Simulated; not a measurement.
# Formation energy and levels of the vacancy V_C (site 1) in SiC (P6_3mc)

Wanted: the transition levels of a vacancy in SiC (P6_3mc), from a cell of 108 host atoms with 1 C taken out.

Calculated with an electronic-structure code; place-levels on r2SCAN runs: charge-transition levels and formation energies with image-charge correction and potential alignment at the atomic sites; PAW set soft_1.

Experimental background.

“Charge spill-out and work function of few-layer graphene on SiC(0001)” (2018, arxiv:1806.04908) quotes from earlier work for SiC, 6H (bulk crystal, literature): band gap (indirect gap, experimental literature value) 3.03 eV [Literature value cited in passing in the theory part; temperature and measurement method …].

## Step 1: The structure

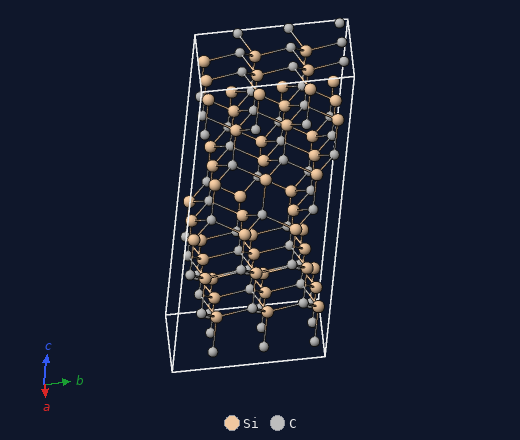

The starting structure, seen slightly off an axis (silicon light orange, carbon light grey). Bonds to atoms that aren't drawn are left out. Some periodic images of atoms are drawn too.

The cell holds 107 atoms: 54 Si and 53 C. Its edges and angles: a = 9.236 Å, b = 9.236 Å, c = 15.108 Å, α = 90.0°, β = 90.0°, γ = 120.0°. It derives from SiC (space group P6_3mc). Nearest the centre at fractional (0.556, 0.444, 0.542): Si88 at 1.89 Å, Si53 at 1.89 Å, Si100 at 1.89 Å, Si51 at 1.89 Å, C47 at 3.08 Å, C94 at 3.08 Å, C106 at 3.08 Å, C11 at 3.08 Å.

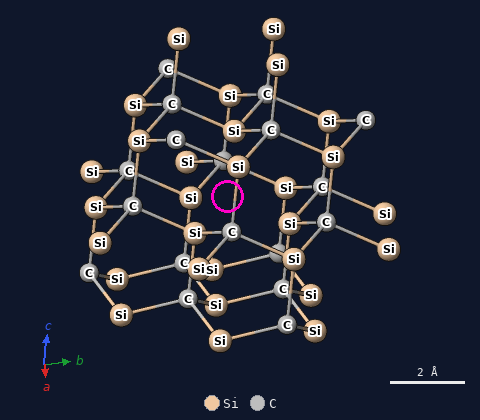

The atoms within 5 Å of the centre. A ring marks the centre wherever it is empty.

The host's dielectric constants go in as inputs: (7.09, 7.09, 7.35) for the electrons alone, (10.43, 10.43, 10.95) with the ions, computed on the host (DFPT, PBEsol, on the r2SCAN cell), and a cell off the functional's own equilibrium shifts the ionic part.

The cell's shortest repeat is 9.2 Å.

## Step 2: The runs of each charge state

A transition level is the Fermi level at which two charge states cost the same, so each charge needs its own total energy, at its own relaxed structure.

Random displacements of about 0.05 Å break the site symmetry at the start, so that the relaxation can reach a distorted minimum if there is one. Forces are taken at one point at (¼, ¼, ¼). The cell holds 2 electrons more than the neutral one, with a uniform background that keeps it neutral on the whole.

The sampling was tested on the host first: at the k-points planned (1x1x1 shifted 0.25 0.25 0.25) its energy lies -0.041 eV an atom from the dense-mesh value, a large miss, so this sampling is coarse for the host.

One of the inputs; charge, spin and start change from state to state.

Input file qm2.relax/input.yaml:

```yaml
crystal:
  lattice:
    - [3.07866498, 0.0, 0.0]
    - [-1.53933249, 2.66620208, 0.0]
    - [0.0, 0.0, 15.1078644]
  atoms:
    - { symbol: Si, position: [0.33333333, 0.66666667, 0.8329854] }
    - { symbol: Si, position: [0.66666667, 0.33333333, 0.3329854] }
    - { symbol: Si, position: [0.66666667, 0.33333333, 0.66650102] }
    - { symbol: Si, position: [0.33333333, 0.66666667, 0.16650102] }
    - { symbol: Si, position: [0.0, 0.0, 0.49972248] }
    - { symbol: Si, position: [0.0, 0.0, 0.99972248] }
    - { symbol: C, position: [0.0, 0.0, 0.87436694] }
    - { symbol: C, position: [0.0, 0.0, 0.37436694] }
    - { symbol: C, position: [0.33333333, 0.66666667, 0.70799668] }
    - { symbol: C, position: [0.66666667, 0.33333333, 0.20799668] }
    - { symbol: C, position: [0.66666667, 0.33333333, 0.54152848] }
    - { symbol: C, position: [0.33333333, 0.66666667, 0.04152848] }
  supercell: [3, 3, 1]
  defects: [{ vacancy: 58 }]
total_charge: -2
basis:
  ecutwfc: 500
  xc_grid: 2
hamiltonian:
  xc: r2scan
  pseudopotentials: { kind: paw, paw: { folder: soft_1 } }
kpoints:
  mp_grid: { grid: [1, 1, 1], shift: [0.25, 0.25, 0.25] }
scf:
  occupations: { method: fixed }
  max_iter: 60
output:
  forces: true
  charged_corrections:
    epsilon: [7.09, 7.09, 7.35]
    static_epsilon: [10.43, 10.43, 10.95]
relax:
  f_tol: 0.02
  max_steps: 80
  random_displacement: { amplitude: 0.05, seed: 7300 }
checkpoint:
  write: "../qm2.relax.run"
  compress: false
  write_wavefunctions: true
  write_every: 100000
```

Command:

```bash
> dft run input.yaml --threads 4 --pin off --max-ram 15073MiB --backend cpu --events-out ev --progress --plain --runs-dir out
```

Defect states can disperse in a cell of this size, so the energy is taken again at a 2×2×2 shifted mesh, on the relaxed structure.

The run of this state that the levels use, under r2SCAN:

Input file qm2.point/input.yaml:

```yaml
crystal:
  checkpoint: "../qm2.relax.run"
  host: checkpoint
total_charge: -2
basis:
  ecutwfc: 500
  xc_grid: 2
hamiltonian:
  xc: r2scan
  pseudopotentials: { kind: paw, paw: { folder: soft_1 } }
kpoints:
  mp_grid: { grid: [2, 2, 2], shift: [0.5, 0.5, 0.5] }
scf:
  occupations: { method: fermi_dirac, width: 0.01 }
  max_iter: 60
output:
  forces: true
  eigenvalues: true
  charged_corrections:
    epsilon: [7.09, 7.09, 7.35]
    static_epsilon: [10.43, 10.43, 10.95]
    defect_position: [0.555556, 0.444444, 0.541528]
  eigenstates: { localisation: true }
  populations: true
  band_densities: [{ bands: [v1, v1] }, { bands: [c1, c1] }]
  write_density: true
  write_potential: true
  volumetric_format: npy
checkpoint:
  read: "../qm2.relax.run"
  write: "../qm2.point.run"
  compress: false
  write_wavefunctions: false
  write_every: 100000
```

Relaxations under r2SCAN at one point at (¼, ¼, ¼); times on 4 threads of Arm Neoverse V2, shared host:

```csv
charge,moment (μB),occupations,outcome,steps,largest displacement against the far atoms (Å),time
−2,0,fixed,converged,10,0.67,3.8 min
−2,2,fixed,converged,10,0.23,10 min
−1,1,fixed,converged,16,0.41,18 min
0,0,fixed,converged,7,0.25,2.9 min
0,2,fixed,converged,7,0.11,8 min
+1,1,fixed,converged,6,0.09,7.1 min
+2,0,fixed,converged,5,0.15,2.5 min
+2,2,fixed,converged,11,0.09,11 min
```

Single points under r2SCAN at a 2×2×2 shifted mesh; times on 4 threads of Arm Neoverse V2, shared host:

```csv
charge,moment (μB),occupations,outcome,time
−2,0,fermi-dirac,converged,2.9 min
−2,2,fermi-dirac,converged,7.1 min
−1,1,fermi-dirac,converged,8 min
0,0,fermi-dirac,converged,2.9 min
0,2,fermi-dirac,converged,8.1 min
+1,1,fermi-dirac,converged,8.9 min
+2,0,fermi-dirac,converged,2.7 min
+2,2,fermi-dirac,converged,12 min
```

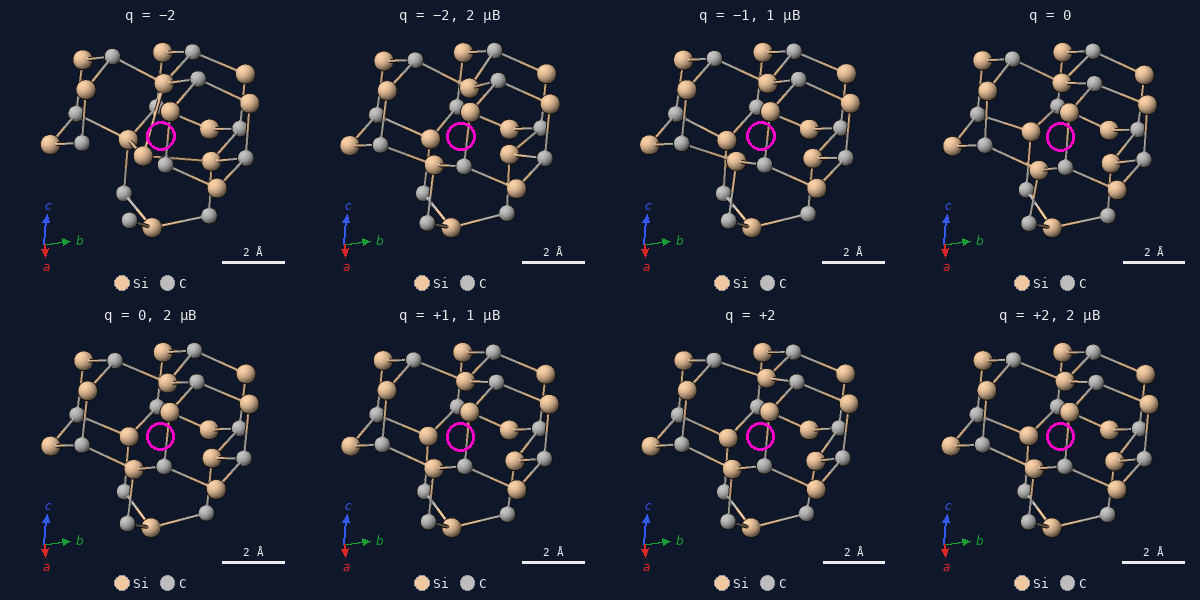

The structures near the centre after relaxation with r2SCAN, by charge. A ring marks the centre wherever it is empty.

Distances (Å) from the ideal centre to the nearest atoms after relaxation with r2SCAN:

```csv
charge,moment (μB),1.,2.,3.,4.,5.,6.
−2,0,Si 1.22,Si 1.84,Si 1.85,Si 1.85,C 2.99,C 3.00
−2,2,Si 1.69,Si 1.70,Si 1.70,Si 1.74,C 3.03,C 3.04
−1,1,Si 1.50,Si 1.85,Si 1.85,Si 1.85,C 3.00,C 3.01
0,0,Si 1.81,Si 1.82,Si 1.85,Si 1.88,C 2.92,C 2.95
0,2,Si 1.83,Si 1.84,Si 1.85,Si 1.88,C 3.04,C 3.04
+1,1,Si 1.92,Si 1.92,Si 1.93,Si 1.96,C 3.04,C 3.04
+2,0,Si 1.97,Si 2.01,Si 2.02,Si 2.04,C 3.06,C 3.06
+2,2,Si 1.91,Si 1.91,Si 1.93,Si 1.96,C 3.02,C 3.03
```

(Part 1 of 3 ends here.)

[Logs are printed without paths, hosts, clocks, repeated set-up lines and the standing remarks that a program may print on its own settings, such as how far it seeks lower states.]

[Hosts, paths, dates, database ids (printed as entryN), source tags and the programs' standing remarks are cut or masked in the printed files.]

[Where a table of states has a column of steps, it counts the stored structures, which are thinned; the runs took as many ionic steps or more.]

[A defect's name tells the site on which it was built; relaxed atoms can leave that site.]

[For some hosts the program warned that the k-mesh of the response run may be too coarse for force constants and the static dielectric constant; such warnings are not shown here.]
